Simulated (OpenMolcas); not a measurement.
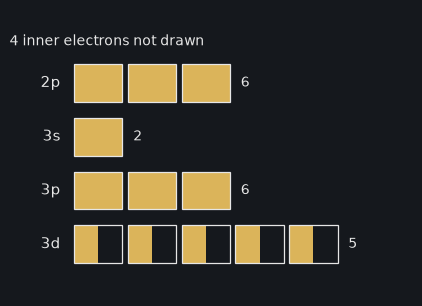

The outer shells of the leading configuration of the lowest level: a box for each of the 2l + 1 orbitals, shaded by the share of the shell that is filled, with the electron count at the right.

Multiconfigurational calculation: Fe³⁺ (part 1 of 2)

Fe³⁺, among 4 point charges of −1 e at 1.81 Å, tetrahedron (Td), whose field is part of the energies. Computed at this level: state-averaged CASSCF, active space 5 electrons in the shell 3d, basis ANO-RCC-VDZP, DKH2 scalar Hamiltonian, spin-orbit coupling by RASSI with atomic mean-field integrals (OpenMolcas).

### Input file
```
&GATEWAY
Coord
1

Fe 0.0 0.0 0.0
Basis=ANO-RCC-VDZP
Group=NoSym
NoMove
AngMom=0.0 0.0 0.0
AMFI
XField
4 Angstrom 0
1.045004 1.045004 1.045004 -1.000000
1.045004 -1.045004 -1.045004 -1.000000
-1.045004 1.045004 -1.045004 -1.000000
-1.045004 -1.045004 1.045004 -1.000000
&SEWARD
&RASSCF
FileOrb=start.orb
Symmetry=1
Spin=6
nActEl=5 0 0
Inactive=9
Ras2=5
CIRoot=1 1 1
SDav=1
CIMx=300
Iter=120 100
PrWF=0.3
OrbListing=Nothing
MaxOrb=0
>>> COPY $Project.JobIph JOB001
&RASSCF
FileOrb=start.orb
Symmetry=1
Spin=4
nActEl=5 0 0
Inactive=9
Ras2=5
CIRoot=24 24 1
SDav=24
CIMx=300
Iter=120 100
PrWF=0.3
OrbListing=Nothing
MaxOrb=0
>>> COPY $Project.JobIph JOB002
&RASSCF
FileOrb=start.orb
Symmetry=1
Spin=2
nActEl=5 0 0
Inactive=9
Ras2=5
CIRoot=75 75 1
SDav=75
CIMx=300
Iter=120 100
PrWF=0.3
OrbListing=Nothing
MaxOrb=0
>>> COPY $Project.JobIph JOB003
&RASSI
NrOfJobIphs=3 1 24 75
1
1 2 3 4 5 6 7 8 9 10 11 12 13 14 15 16 17 18 19 20 21 22 23 24
1 2 3 4 5 6 7 8 9 10 11 12 13 14 15 16 17 18 19 20 21 22 23 24 25 26 27
28 29 30 31 32 33 34 35 36 37 38 39 40 41 42 43 44 45 46 47 48 49 50 51
52 53 54 55 56 57 58 59 60 61 62 63 64 65 66 67 68 69 70 71 72 73 74 75
IphNames
JOB001
JOB002
JOB003
EJob
SpinOrbit
DIPRint=1.0
SOCoupling=1000.0
Subsets=2
Property=9
'ANGMOM' 1 'ANGMOM' 2 'ANGMOM' 3 'MLTPL  1' 1 'MLTPL  1' 2 'MLTPL  1' 3
'AMFI' 1 'AMFI' 2 'AMFI' 3
SOProperty=3
'ANGMOM' 1 'ANGMOM' 2 'ANGMOM' 3
```

The file start.orb holds starting orbitals from an earlier step. A driver script formed the levels outside the program, from RASSI's spin-orbit matrix and the active-space energies, averaged over the components of each term or state.

Launched with:
```bash
OMP_NUM_THREADS=1 MOLCAS_MEM=1689 MOLCAS_PROJECT=a pymolcas a.inp > a.log  # once for each step of the input, in one work folder
```

### The program's output (extracts)
```
--- SEWARD ---
Basis set label: FE.ANO-RCC...5S4P2D1F.

      Electronic valence basis set:
      ------------------
      Associated Effective Charge  26.000000 au
      Associated Actual Charge     26.000000 au
      Nuclear Model: Point charge

      Shell  nPrim  nBasis  Cartesian Spherical Contaminant
         s      21       5        X
         p      15       4        X
         d      10       2                 X
         f       6       1                 X
                  Relativistic Douglas-Kroll-Hess integrals:
                    - DKH order of Hamiltonian: 2
                    - DKH order of Properties : 0
                  Atomic mean-field integrals
--- RASSCF ---
Wave function specifications:
      -----------------------------

      Number of closed shell electrons          18
      Number of electrons in active shells       5
      Max number of holes in RAS1 space          0
      Max nr of electrons in RAS3 space          0
      Number of inactive orbitals                9
      Number of active orbitals                  5
      Number of secondary orbitals              20
      Spin quantum number                      2.5
      State symmetry                             1
Orbital specifications:
      -----------------------

      Symmetry species                           1
                                                 a
      Frozen orbitals                            0
      Inactive orbitals                          9
      Active orbitals                            5
      RAS1 orbitals                              0
      RAS2 orbitals                              5
      RAS3 orbitals                              0
      Secondary orbitals                        20
      Deleted orbitals                           0
      Number of basis functions                 34
      Number of CSFs                             1
      Number of root(s) required                 1
      Iter CI   SX   CI       RASSCF       Energy    max ROT     max BLB   max BLB  Level Ln srch  Step   QN
          iter iter root      energy       change     param      element    value   shift minimum  type update
 Nr of preliminary CI iterations:   1
      Total energies have been shifted. Add                -1000.00 au
        1   1    6    1  -272.70404645    0.00E+00  -1.84E-01*   7  20 1 -3.81E-01*  0.00   0.00    SX    NO
        2   1    7    1  -272.95153635   -2.47E-01* -6.28E-02    8  21 1  2.80E-01*  0.11   0.00    SX    NO
        3   1    6    1  -272.97769673   -2.62E-02* -4.45E-02    7  20 1 -9.99E-02*  0.00   0.00    SX    NO
        4   1    6    1  -272.98416551   -6.47E-03* -2.76E-02    9  22 1  7.13E-02*  0.04   0.00    SX    NO
        5   1    6    1  -272.98664499   -2.48E-03*  1.05E-02    8  21 1 -4.42E-02*  0.00   0.61    QN   YES
        6   1    5    1  -272.98845243   -1.81E-03* -5.49E-04    8  21 1 -1.81E-03*  0.00   1.05    QN   YES
        7   1    4    1  -272.98845625   -3.82E-06*  2.91E-05    9  22 1  5.00E-05   0.00   0.99    QN   YES
        8   1    4    1  -272.98845625   -5.07E-09   9.45E-06    9  10 1  1.22E-05   0.00   0.96    QN   YES
      Convergence after  8 iterations
        9   1    4    1  -272.98845626   -4.99E-10   9.45E-06    9  22 1 -3.20E-06   0.00   0.96    QN   YES
      Natural orbitals and occupation numbers for root  1
      sym 1:   1.000000   1.000000   1.000000   1.000000   1.000000
::    RASSCF root number  1 Total energy:  -1272.98845626
--- RASSCF ---
Wave function specifications:
      -----------------------------

      Number of closed shell electrons          18
      Number of electrons in active shells       5
      Max number of holes in RAS1 space          0
      Max nr of electrons in RAS3 space          0
      Number of inactive orbitals                9
      Number of active orbitals                  5
      Number of secondary orbitals              20
      Spin quantum number                      1.5
      State symmetry                             1
Orbital specifications:
      -----------------------

      Symmetry species                           1
                                                 a
      Frozen orbitals                            0
      Inactive orbitals                          9
      Active orbitals                            5
      RAS1 orbitals                              0
      RAS2 orbitals                              5
      RAS3 orbitals                              0
      Secondary orbitals                        20
      Deleted orbitals                           0
      Number of basis functions                 34
      Number of CSFs                            24
      Number of root(s) required                24
      Iter CI   SX   CI       RASSCF       Energy    max ROT     max BLB   max BLB  Level Ln srch  Step   QN
          iter iter root      energy       change     param      element    value   shift minimum  type update
 Nr of preliminary CI iterations:   1
      Total energies have been shifted. Add                -1000.00 au
        1   1    5    0  -272.77178037    0.00E+00  -1.76E-02   10  23 1 -2.36E-02*  0.00   0.00    SX    NO
        2   1    6    0  -272.77286437   -1.08E-03*  8.33E-03    7  20 1 -2.54E-02*  0.00   0.00    SX    NO
        3   1    6    0  -272.77310988   -2.46E-04*  6.03E-03    7  20 1  1.40E-02*  0.00   0.00    SX    NO
        4   1    6    0  -272.77321289   -1.03E-04*  4.00E-03    7  20 1 -9.80E-03*  0.00   0.00    SX    NO
        5   1    5    0  -272.77326053   -4.76E-05*  1.60E-03    7  20 1  6.55E-03*  0.00   0.60    LS   YES
        6   1    4    0  -272.77329935   -3.88E-05* -1.37E-05    7  20 1  4.26E-05   0.00   1.01    QN   YES
        7   1    3    0  -272.77329936   -2.32E-09   9.05E-07    7  11 1 -1.51E-06   0.00   1.01    QN   YES
      Convergence after  7 iterations
        8   1    3    0  -272.77329936   -7.28E-12   9.05E-07    7  11 1 -3.09E-07   0.00   1.01    QN   YES
      Natural orbitals and occupation numbers for root  1
      sym 1:   0.749976   0.926081   1.074627   0.993033   1.256283
      Natural orbitals and occupation numbers for root  2
      sym 1:   0.863534   0.805824   1.195955   0.999423   1.135264
      Natural orbitals and occupation numbers for root  3
      sym 1:   0.995052   0.900335   1.233377   0.773517   1.097719
::    RASSCF root number  1 Total energy:  -1272.81946229
::    RASSCF root number  2 Total energy:  -1272.81946229
::    RASSCF root number  3 Total energy:  -1272.81946229
::    RASSCF root number  4 Total energy:  -1272.81869415
::    RASSCF root number  5 Total energy:  -1272.81854265
::    RASSCF root number  6 Total energy:  -1272.81854265
::    RASSCF root number  7 Total energy:  -1272.81851802
::    RASSCF root number  8 Total energy:  -1272.81851802
::    RASSCF root number  9 Total energy:  -1272.81851802
::    RASSCF root number 10 Total energy:  -1272.79153485
::    RASSCF root number 11 Total energy:  -1272.79153485
::    RASSCF root number 12 Total energy:  -1272.79153485
::    RASSCF root number 13 Total energy:  -1272.77748501
::    RASSCF root number 14 Total energy:  -1272.77748501
::    RASSCF root number 15 Total energy:  -1272.77744961
::    RASSCF root number 16 Total energy:  -1272.77744961
::    RASSCF root number 17 Total energy:  -1272.77744961
::    RASSCF root number 18 Total energy:  -1272.70516739
::    RASSCF root number 19 Total energy:  -1272.70394535
::    RASSCF root number 20 Total energy:  -1272.70394535
::    RASSCF root number 21 Total energy:  -1272.70394535
::    RASSCF root number 22 Total energy:  -1272.70351244
::    RASSCF root number 23 Total energy:  -1272.70351244
::    RASSCF root number 24 Total energy:  -1272.70351244
--- RASSCF ---
Wave function specifications:
      -----------------------------

      Number of closed shell electrons          18
      Number of electrons in active shells       5
      Max number of holes in RAS1 space          0
      Max nr of electrons in RAS3 space          0
      Number of inactive orbitals                9
      Number of active orbitals                  5
      Number of secondary orbitals              20
      Spin quantum number                      0.5
      State symmetry                             1
Orbital specifications:
      -----------------------

      Symmetry species                           1
                                                 a
      Frozen orbitals                            0
      Inactive orbitals                          9
      Active orbitals                            5
      RAS1 orbitals                              0
      RAS2 orbitals                              5
      RAS3 orbitals                              0
      Secondary orbitals                        20
      Deleted orbitals                           0
      Number of basis functions                 34
      Number of CSFs                            75
      Number of root(s) required                75
      Iter CI   SX   CI       RASSCF       Energy    max ROT     max BLB   max BLB  Level Ln srch  Step   QN
          iter iter root      energy       change     param      element    value   shift minimum  type update
 Nr of preliminary CI iterations:   1
      Total energies have been shifted. Add                -1000.00 au
        1   1    5    0  -272.64512115    0.00E+00   1.05E-02   10  23 1 -1.43E-02*  0.00   0.00    SX    NO
        2   1    6    0  -272.64551784   -3.97E-04* -4.95E-03    7  20 1 -1.54E-02*  0.00   0.00    SX    NO
        3   1    6    0  -272.64560590   -8.81E-05*  3.59E-03    7  20 1  8.45E-03*  0.00   0.00    SX    NO
        4   1    5    0  -272.64564332   -3.74E-05*  2.38E-03    7  20 1 -5.92E-03*  0.00   0.00    SX    NO
        5   1    5    0  -272.64566041   -1.71E-05* -9.51E-04    7  20 1  3.95E-03*  0.00   0.60    LS   YES
        6   1    4    0  -272.64567438   -1.40E-05*  6.31E-06   14  27 1 -1.25E-05   0.00   1.00    QN   YES
        7   1    3    0  -272.64567438   -4.19E-10   3.52E-07    7  20 1 -1.71E-06   0.00   1.05    QN   YES
      Convergence after  7 iterations
        8   1    3    0  -272.64567438   -3.18E-12   3.52E-07    7  20 1 -2.08E-07   0.00   1.05    QN   YES
      Natural orbitals and occupation numbers for root  1
      sym 1:   1.190967   0.820827   0.991969   0.814836   1.181402
      Natural orbitals and occupation numbers for root  2
      sym 1:   0.818819   0.813964   1.182974   0.993853   1.190390
      Natural orbitals and occupation numbers for root  3
      sym 1:   1.181652   0.814644   0.993279   0.819115   1.191310
::    RASSCF root number  1 Total energy:  -1272.74760760
::    RASSCF root number  2 Total energy:  -1272.74760760
::    RASSCF root number  3 Total energy:  -1272.74760760
::    RASSCF root number  4 Total energy:  -1272.74724359
::    RASSCF root number  5 Total energy:  -1272.74724359
::    RASSCF root number  6 Total energy:  -1272.74724359
::    RASSCF root number  7 Total energy:  -1272.74710203
::    RASSCF root number  8 Total energy:  -1272.74682290
::    RASSCF root number  9 Total energy:  -1272.74672392
::    RASSCF root number 10 Total energy:  -1272.74672392
::    RASSCF root number 11 Total energy:  -1272.74672392
::    RASSCF root number 12 Total energy:  -1272.74655161
::    RASSCF root number 13 Total energy:  -1272.74655161
::    RASSCF root number 14 Total energy:  -1272.71705141
::    RASSCF root number 15 Total energy:  -1272.71705141
::    RASSCF root number 16 Total energy:  -1272.71705141
::    RASSCF root number 17 Total energy:  -1272.71407529
::    RASSCF root number 18 Total energy:  -1272.71407529
::    RASSCF root number 19 Total energy:  -1272.70919112
::    RASSCF root number 20 Total energy:  -1272.70919112
::    RASSCF root number 21 Total energy:  -1272.70919112
::    RASSCF root number 22 Total energy:  -1272.70846384
::    RASSCF root number 23 Total energy:  -1272.70675322
::    RASSCF root number 24 Total energy:  -1272.70675322
::    RASSCF root number 25 Total energy:  -1272.70675322
::    RASSCF root number 26 Total energy:  -1272.69177964
::    RASSCF root number 27 Total energy:  -1272.69177964
::    RASSCF root number 28 Total energy:  -1272.69177964
::    RASSCF root number 29 Total energy:  -1272.69133891
::    RASSCF root number 30 Total energy:  -1272.69133891
```

(Continued in part 2.) Outcome of the run: converged.

Timing: the OpenMolcas run behind this needed 21 s of wall time on one thread of Arm Neoverse V2. The host was shared with other jobs, which can slow a run.
